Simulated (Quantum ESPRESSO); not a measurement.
# The (111) face of fcc Ca (6-atom slab): surface electronic structure

How far below the vacuum do the levels of the (111) face of fcc Ca (6-atom slab) lie, and where along the normal do they sit?

Calculated with Quantum ESPRESSO 7.5; DFT, PBEsol, plane waves, ultrasoft GBRV pseudopotentials, scalar-relativistic.

## Step 1: The structure

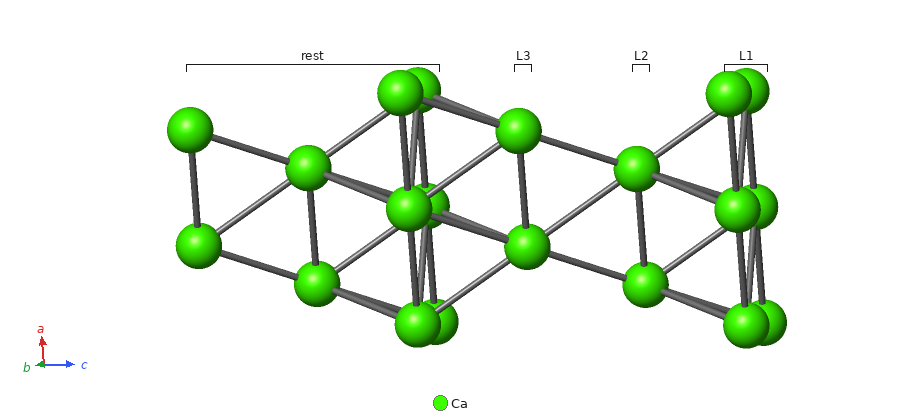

The cell as given, from the side, with the c axis across the page (calcium green). 2×1×1 cells are drawn. Some periodic images of atoms are drawn too.

The cell holds 6 atoms: 6 Ca. Cell: a = 3.952 Å, b = 3.952 Å, c = 32.132 Å, α = 90.0°, β = 90.0°, γ = 60.0°. It derives from Ca. How the cell was made: stoichiometric; both faces alike. Regions: L1, 1 atom (1 Ca); L2, 1 atom (1 Ca); L3, 1 atom (1 Ca); rest, 3 atoms (3 Ca). Vacuum lies along c.

## Step 2: Relaxing the atoms

The cut or typed positions aren't at rest, and spectra shift with geometry, so the relaxation comes first. 2 atoms are held to stand for the bulk.

relax.in

```
&control
  calculation = 'relax'
  prefix = 'pes'
  outdir = './tmp'
  pseudo_dir = './pp'
  tprnfor = .true.
  nstep = 45
  forc_conv_thr = 0.00117
/
&system
  ibrav = 0
  nat = 6
  ntyp = 1
  ecutwfc = 40.0
  ecutrho = 200.0
  occupations = 'smearing'
  nbnd = 38
  smearing = 'fd'
  degauss = 0.00367
/
&electrons
  conv_thr = 3.6e-08
  mixing_beta = 0.3
  electron_maxstep = 120
  mixing_mode = 'local-TF'
/
&ions
/
ATOMIC_SPECIES
Ca 40.0780 ca_pbesol_v1.uspp.F.UPF
CELL_PARAMETERS angstrom
 3.951595536 0.000000000 0.000000000
 1.975797768 3.422182120 0.000000000
 0.000000000 0.000000000 32.132321222
ATOMIC_POSITIONS crystal
Ca 1.000000000 0.000000000 0.751029503
Ca 0.333333333 0.333333333 0.650617702
Ca 0.666666667 0.666666667 0.550205901 0 0 0
Ca 1.000000000 0.000000000 0.449794099 0 0 0
Ca 0.333333333 0.333333333 0.349382298
Ca 0.666666667 0.666666667 0.248970497
K_POINTS automatic
12 12 1 0 0 0
```

Started as:

```
$ OMP_NUM_THREADS=1 mpirun -n 4 pw.x -nk 4 -in relax.in > relax.out
```

Log:

```text
Program PWSCF v.7.5 starts

     This program is part of the open-source Quantum ESPRESSO suite
     for quantum simulation of materials; please cite
         "P. Giannozzi et al., J. Phys.:Condens. Matter 21 395502 (2009);
         "P. Giannozzi et al., J. Phys.:Condens. Matter 29 465901 (2017);
         "P. Giannozzi et al., J. Chem. Phys. 152 154105 (2020);
          URL
     in publications or presentations arising from this work. More details at

     Parallel version (MPI & OpenMP), running on       4 processor cores
     Number of MPI processes:                 4
     Threads/MPI process:                     1

     MPI processes distributed on     1 nodes
     176321 MiB available memory on the printing compute node when the environment starts

     Current dimensions of program PWSCF are:
     Max number of different atomic species (ntypx) = 10
     Max number of k-points (npk) =  40000
     Max angular momentum in pseudopotentials (lmaxx) =  4
     Message from routine setup:
     using ibrav=0 with symmetry is DISCOURAGED, use correct ibrav instead

     K-points division:     npool     =       4
     Subspace diagonalization in iterative solution of the eigenvalue problem:
     a serial algorithm will be used

     G-vector sticks info
     --------------------
     sticks:   dense  smooth     PW     G-vecs:    dense   smooth      PW
     Sum         769     613    187               140145    99941   16761

     Using Slab Decomposition

     bravais-lattice index     =            0
     lattice parameter (alat)  =       7.4674  a.u.
     unit-cell volume          =    2932.3399 (a.u.)^3
     number of atoms/cell      =            6
     number of atomic types    =            1
     number of electrons       =        60.00
     number of Kohn-Sham states=           38
     kinetic-energy cutoff     =      40.0000  Ry
     charge density cutoff     =     200.0000  Ry
     scf convergence threshold =      3.6E-08
     mixing beta               =       0.3000
     number of iterations used =            8  local-TF  mixing
     energy convergence thresh.=      1.0E-04
     force convergence thresh. =      1.2E-03
     Exchange-correlation= SLA  PW   PSX  PSC
                           (   1   4  10   8   0   0   0)
     nstep                     =           45

     celldm(1)=   7.467433  celldm(2)=   0.000000  celldm(3)=   0.000000
     celldm(4)=   0.000000  celldm(5)=   0.000000  celldm(6)=   0.000000

     crystal axes: (cart. coord. in units of alat)
               a(1) = (   1.000000   0.000000   0.000000 )
               a(2) = (   0.500000   0.866025   0.000000 )
               a(3) = (   0.000000   0.000000   8.131480 )

     reciprocal axes: (cart. coord. in units 2 pi/alat)
               b(1) = (  1.000000 -0.577350  0.000000 )
               b(2) = (  0.000000  1.154701  0.000000 )
               b(3) = (  0.000000  0.000000  0.122979 )

     PseudoPot. # 1 for Ca read from file:
     ./pp/ca_pbesol_v1.uspp.F.UPF
     Pseudo is Ultrasoft + core correction, Zval = 10.0
     Generated by new atomic code, or converted to UPF format
     Using radial grid of  845 points,  6 beta functions with:
                l(1) =   0
                l(2) =   0
                l(3) =   1
                l(4) =   1
                l(5) =   2
                l(6) =   2
     Q(r) pseudized with  8 coefficients,  rinner =    1.500   1.500   1.500
                                                       1.500   1.500

     atomic species   valence    mass     pseudopotential
     Ca               10.00    40.07800     Ca( 1.00)

     12 Sym. Ops., with inversion, found ( 6 have fractional translation)

   Cartesian axes

     site n.     atom                  positions (alat units)
         1        Ca     tau(   1) = (   1.0000000   0.0000000   6.1069816  )
         2        Ca     tau(   2) = (   0.5000000   0.2886751   5.2904850  )
         3        Ca     tau(   3) = (   1.0000000   0.5773503   4.4739884  )
         4        Ca     tau(   4) = (   1.0000000   0.0000000   3.6574919  )
         5        Ca     tau(   5) = (   0.5000000   0.2886751   2.8409953  )
         6        Ca     tau(   6) = (   1.0000000   0.5773503   2.0244987  )

     number of k points=    19  Fermi-Dirac smearing, width (Ry)=  0.0037
                       cart. coord. in units 2pi/alat
        k(    1) = (   0.0000000   0.0000000   0.0000000), wk =   0.0138889
        k(    2) = (   0.0000000   0.0962250   0.0000000), wk =   0.0833333
        k(    3) = (   0.0000000   0.1924501   0.0000000), wk =   0.0833333
        k(    4) = (   0.0000000   0.2886751   0.0000000), wk =   0.0833333
        k(    5) = (   0.0000000   0.3849002   0.0000000), wk =   0.0833333
        k(    6) = (   0.0000000   0.4811252   0.0000000), wk =   0.0833333
        k(    7) = (   0.0000000  -0.5773503   0.0000000), wk =   0.0416667
        k(    8) = (   0.0833333   0.1443376   0.0000000), wk =   0.0833333
        k(    9) = (   0.0833333   0.2405626   0.0000000), wk =   0.1666667
        k(   10) = (   0.0833333   0.3367877   0.0000000), wk =   0.1666667
        k(   11) = (   0.0833333   0.4330127   0.0000000), wk =   0.1666667
        k(   12) = (   0.0833333  -0.6254628   0.0000000), wk =   0.1666667
        k(   13) = (   0.1666667   0.2886751   0.0000000), wk =   0.0833333
        k(   14) = (   0.1666667   0.3849002   0.0000000), wk =   0.1666667
        k(   15) = (   0.1666667  -0.6735753   0.0000000), wk =   0.1666667
        k(   16) = (   0.1666667  -0.5773503   0.0000000), wk =   0.0833333
        k(   17) = (   0.2500000  -0.7216878   0.0000000), wk =   0.0833333
        k(   18) = (   0.2500000  -0.6254628   0.0000000), wk =   0.1666667
        k(   19) = (   0.3333333  -0.5773503   0.0000000), wk =   0.0277778

     Dense  grid:   140145 G-vectors     FFT dimensions: (  36,  36, 288)

     Smooth grid:    99941 G-vectors     FFT dimensions: (  36,  36, 250)

     Estimated max dynamical RAM per process >     258.04 MB

     Estimated total dynamical RAM >     929.51 MB

     Initial potential from superposition of free atoms

     starting charge      59.9689, renormalised to      60.0000

     negative rho (up, down):  1.726E-05 0.000E+00
     Starting wfcs are   60 randomized atomic wfcs

     total cpu time spent up to now is        3.0 secs

     per-process dynamical memory:   130.2 Mb

     Self-consistent Calculation

     iteration #  1     ecut=    40.00 Ry     beta= 0.30
     Davidson diagonalization with overlap
     ethr =  1.00E-02,  avg # of iterations =  3.5

     total cpu time spent up to now is        6.5 secs

[...]
per-process dynamical memory:   144.7 Mb

     Self-consistent Calculation

[...]
End of self-consistent calculation

[...]
-0.8997  -0.6961  -0.3196   0.2094   0.8162   1.4308   1.90
[... cut ...]
[...]
k = 0.0833-0.6255 0.0000 ( 12475 PWs)   bands (ev):

[...]
k = 0.1667-0.6736 0.0000 ( 12475 PWs)   bands (ev):

[...]
k = 0.1667-0.5774 0.0000 ( 12452 PWs)   bands (ev):

[...]
k = 0.2500-0.7217 0.0000 ( 12472 PWs)   bands (ev):

[...]
k = 0.2500-0.6255 0.0000 ( 12481 PWs)   bands (ev):

[...]
k = 0.3333-0.5774 0.0000 ( 12456 PWs)   bands (ev):

[...]
the Fermi energy is     1.7648 ev

!    total energy              =    -449.00161173 Ry
[...]
smearing contrib. (-TS)   =      -0.00551069 Ry
     internal energy E=F+TS    =    -448.99610104 Ry

     The total energy is F=E-TS. E is the sum of the following terms:
     one-electron contribution =   -1840.81009299 Ry
     hartree contribution      =     914.79897203 Ry
     xc contribution           =     -69.70911875 Ry
     ewald contribution        =     546.72413867 Ry

     convergence has been achieved in  11 iterations

[...]
Forces acting on atoms (cartesian axes, Ry/au):

     atom    1 type  1   force =     0.00000000    0.00000000   -0.00042152
     atom    2 type  1   force =    -0.00000000    0.00000000   -0.00461884
     atom    3 type  1   force =    -0.00000000    0.00000000    0.00075077
     atom    4 type  1   force =     0.00000000   -0.00000000   -0.00075077
     atom    5 type  1   force =     0.00000000   -0.00000000    0.00461884
     atom    6 type  1   force =    -0.00000000    0.00000000    0.00042152

     Total force =     0.006559     Total SCF correction =     0.000027
     Energy error            =      7.1E-05 Ry
     Gradient error          =      4.6E-03 Ry/Bohr

     number of scf cycles    =  11
     number of bfgs steps    =  10

     energy             old  =    -449.0015409787 Ry
     energy             new  =    -449.0016117322 Ry

     CASE: energy            _new < energy            _old

     new trust radius        =       0.0312965828 bohr
     new conv_thr            =       0.0000000004 Ry

ATOMIC_POSITIONS (crystal)
Ca               1.0000000000        0.0000000000        0.7457442885
Ca               0.3333333330        0.3333333330        0.6514807709
Ca               0.6666666670        0.6666666670        0.5502059010    0   0   0
Ca               1.0000000000        0.0000000000        0.4497940990    0   0   0
Ca               0.3333333330        0.3333333330        0.3485192291
Ca               0.6666666670        0.6666666670        0.2542557115

     XML data file
     NEW-OLD atomic charge density approx. for the potential

[...]
per-process dynamical memory:   144.7 Mb

     Self-consistent Calculation

[...]
total energy              =    -449.00172254 Ry
     estimated scf accuracy    <       0.00000057 Ry

     iteration #  6     ecut=    40.00 Ry     beta= 0.30
     Davidson diagonalization with overlap
     ethr =  9.57E-10,  avg # of iterations =  2.6

     negative rho (up, down):  6.540E-06 0.000E+00

     total cpu time spent up to now is      435.2 secs

     total energy              =    -449.00172259 Ry
     estimated scf accuracy    <       0.00000036 Ry

     iteration #  7     ecut=    40.00 Ry     beta= 0.30
     Davidson diagonalization with overlap
     ethr =  5.98E-10,  avg # of iterations =  1.4

     negative rho (up, down):  8.161E-06 0.000E+00

     total cpu time spent up to now is      438.3 secs

     total energy              =    -449.00172259 Ry
     estimated scf accuracy    <       0.00000006 Ry

     iteration #  8     ecut=    40.00 Ry     beta= 0.30
     Davidson diagonalization with overlap
     ethr =  1.01E-10,  avg # of iterations =  4.9

     negative rho (up, down):  9.227E-06 0.000E+00

     total cpu time spent up to now is      442.1 secs

     total energy              =    -449.00172257 Ry
     estimated scf accuracy    <       0.00000009 Ry

     iteration #  9     ecut=    40.00 Ry     beta= 0.30
     Davidson diagonalization with overlap
     ethr =  1.01E-10,  avg # of iterations =  2.0

     negative rho (up, down):  1.064E-05 0.000E+00

     total cpu time spent up to now is      445.2 secs

     total energy              =    -449.00172257 Ry
     estimated scf accuracy    <          5.0E-09 Ry

     iteration # 10     ecut=    40.00 Ry     beta= 0.30
     Davidson diagonalization with overlap
     ethr =  8.33E-12,  avg # of iterations =  4.9

     negative rho (up, down):  1.150E-05 0.000E+00

     total cpu time spent up to now is      448.9 secs

     total energy              =    -449.00172256 Ry
     estimated scf accuracy    <          2.9E-09 Ry

     iteration # 11     ecut=    40.00 Ry     beta= 0.30
     Davidson diagonalization with overlap
     ethr =  4.81E-12,  avg # of iterations =  3.4

     negative rho (up, down):  1.135E-05 0.000E+00

     total cpu time spent up to now is      452.3 secs

     total energy              =    -449.00172257 Ry
     estimated scf accuracy    <          2.8E-09 Ry

     iteration # 12     ecut=    40.00 Ry     beta= 0.30
     Davidson diagonalization with overlap
     ethr =  4.62E-12,  avg # of iterations =  1.0

     negative rho (up, down):  1.132E-05 0.000E+00

     total cpu time spent up to now is      455.2 secs

     total energy              =    -449.00172256 Ry
     estimated scf accuracy    <          5.2E-10 Ry

     iteration # 13     ecut=    40.00 Ry     beta= 0.30
     Davidson diagonalization with overlap
     ethr =  8.63E-13,  avg # of iterations =  3.5

     negative rho (up, down):  1.138E-05 0.000E+00

     total cpu time spent up to now is      458.0 secs

     End of self-consistent calculation

[...]
k = 0.0000 0.2887 0.0000 ( 12591 PWs)   bands (ev):

[...]
k = 0.0000 0.3849 0.0000 ( 12565 PWs)   bands (ev):

[...]
2.3786   2.4885   2.5844   2.6045   2.7314   2.8138

          k = 0.0000 0.4811 0.0000 ( 12513 PWs)   bands (ev):

[...]
2.1250   2.3146   2.4373   2.4662   2.5056   2.6913

          k = 0.0000-0.5774 0.0000 ( 12466 PWs)   bands (ev):

[...]
2.0910   2.2667   2.3339   2.4447   2.4488   2.7091

          k = 0.0833 0.1443 0.0000 ( 12599 PWs)   bands (ev):

[...]
2.4716   2.8122   3.2391   3.4650   3.4885   3.5968

          k = 0.0833 0.2406 0.0000 ( 12598 PWs)   bands (ev):

[...]
2.5556   2.7793   3.0513   3.1163   3.1521   3.3179

          k = 0.0833 0.3368 0.0000 ( 12543 PWs)   bands (ev):

[...]
2.5409   2.5664   2.6889   2.7822   2.7883   2.9824

          k = 0.0833 0.4330 0.0000 ( 12536 PWs)   bands (ev):

   -40.4982 -40.4982 -40.1910 -40.1883 -40.0881 -40.0881 -21.6132 -21.6132
   -21.5621 -21.5621 -21.5052 -21.5052 -21.2919 -21.2887 -21.2594 -21.2377
   -21.2301 -21.2189 -21.1793 -21.1783 -21.1534 -21.1525 -21.1258 -21.1258
    -0.2146  -0.0476   0.2992   0.7988   1.3265   1.8269   1.9461   2.0566
     2.2198   2.4323   2.4686   2.5170   2.6435   2.6715

          k = 0.0833-0.6255 0.0000 ( 12475 PWs)   bands (ev):

   -40.4972 -40.4972 -40.1896 -40.1877 -40.0871 -40.0871 -21.6114 -21.6114
   -21.5733 -21.5733 -21.5086 -21.5086 -21.3028 -21.2971 -21.2557 -21.2424
   -21.2331 -21.2219 -21.1890 -21.1884 -21.1530 -21.1522 -21.1291 -21.1291
     0.5314   0.6506   0.9083   1.2077   1.3420   1.4333   1.6935   1.8950
     2.1346   2.2894   2.3852   2.4644   2.4704   2.6817

          k = 0.1667 0.2887 0.0000 ( 12545 PWs)   bands (ev):

   -40.5002 -40.5002 -40.1936 -40.1897 -40.0900 -40.0900 -2
```

Run time: 11 min. Hardware: 4 MPI ranks of Intel Xeon 6975P-C (Granite Rapids), shared host.

Relaxation path:

```
step  energy less that of the first step (eV)  largest force (eV/Å)
   1                                   0.0000                0.1630
   2                                  -0.0012                0.1609
   3                                  -0.0026                0.1563
   4                                  -0.0045                0.1512
   5                                  -0.0071                0.1436
   6                                  -0.0108                0.1321
   7                                  -0.0155                0.1137
   8                                  -0.0209                0.0855
   9                                  -0.0250                0.0884
  10                                  -0.0257                0.1066
  11                                  -0.0266                0.1188
  12                                  -0.0282                0.1264
  13                                  -0.0310                0.1312
  14                                  -0.0356                0.1298
  15                                  -0.0422                0.1132
  16                                  -0.0483                0.1072
  17                                  -0.0494                0.1145
```

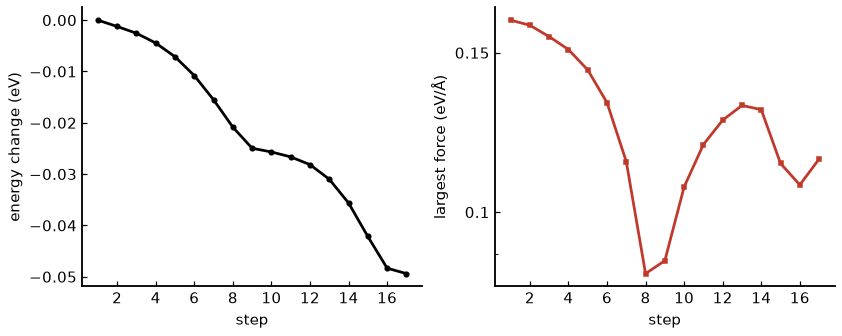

Energy and largest force along the relaxation.

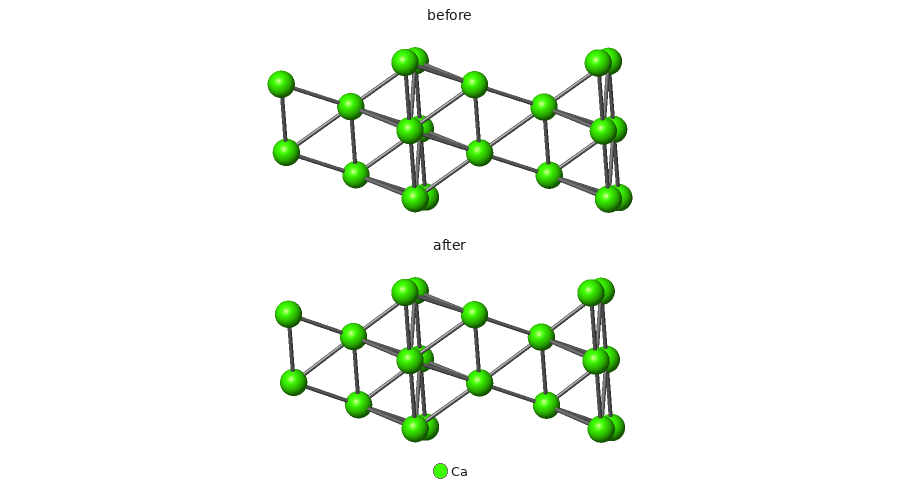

The structure before and after the relaxation, drawn at the same scale.

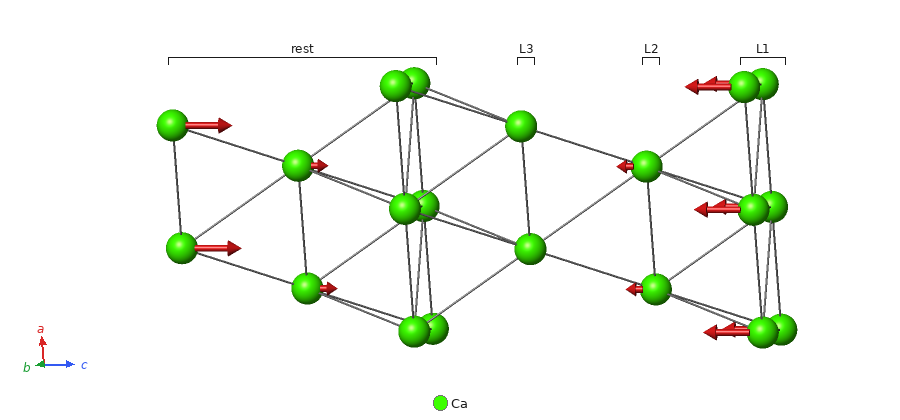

Displacements in the relaxation, exaggerated; the longest in the cell stands for 0.37 Å. 2×1×1 cells are drawn. Some periodic images of atoms are drawn too.

The atoms that moved most (Å):

```
atom     dx     dy      dz  length
 Ca1  0.000  0.000  -0.366   0.366
 Ca6  0.000  0.000   0.366   0.366
 Ca5  0.000  0.000   0.135   0.135
 Ca2  0.000  0.000  -0.135   0.135
```

Final coordinates:

```cif
data_structure
_symmetry_space_group_name_H-M 'P 1'
_symmetry_Int_Tables_number 1
_cell_length_a 3.9516
_cell_length_b 3.9516
_cell_length_c 32.1323
_cell_angle_alpha 90.000
_cell_angle_beta 90.000
_cell_angle_gamma 60.000
_cell_volume 434.53
loop_
_atom_site_label
_atom_site_type_symbol
_atom_site_fract_x
_atom_site_fract_y
_atom_site_fract_z
_atom_site_occupancy
Ca1 Ca 0.00000 0.00000 0.73965 1
Ca2 Ca 0.33333 0.33333 0.64641 1
Ca3 Ca 0.66667 0.66667 0.55021 1
Ca4 Ca 0.00000 0.00000 0.44979 1
Ca5 Ca 0.33333 0.33333 0.35359 1
Ca6 Ca 0.66667 0.66667 0.26035 1
```

Numbers from this step:

| Quantity | Value |
| --- | --- |
| free energy | -6109.0009 eV |
| Fermi energy | 1.785 eV |

The relaxation ends 8.2 meV an atom lower, with a reported largest force of 0.11 eV/Å.

[end of part 1 of 3]

[Logs are printed without paths, hosts, clocks, repeated set-up lines and the standing remarks that a program may print on its own settings, such as how far it seeks lower states.]

[Hosts, paths, dates, database ids (printed as entryN), source tags and the programs' standing remarks are cut or masked in the printed files.]

[Maps of the electrostatic potential energy from the unnamed code leave out the sawtooth potential of an applied field or a dipole correction, so their vacuum need not be flat; work functions include it.]
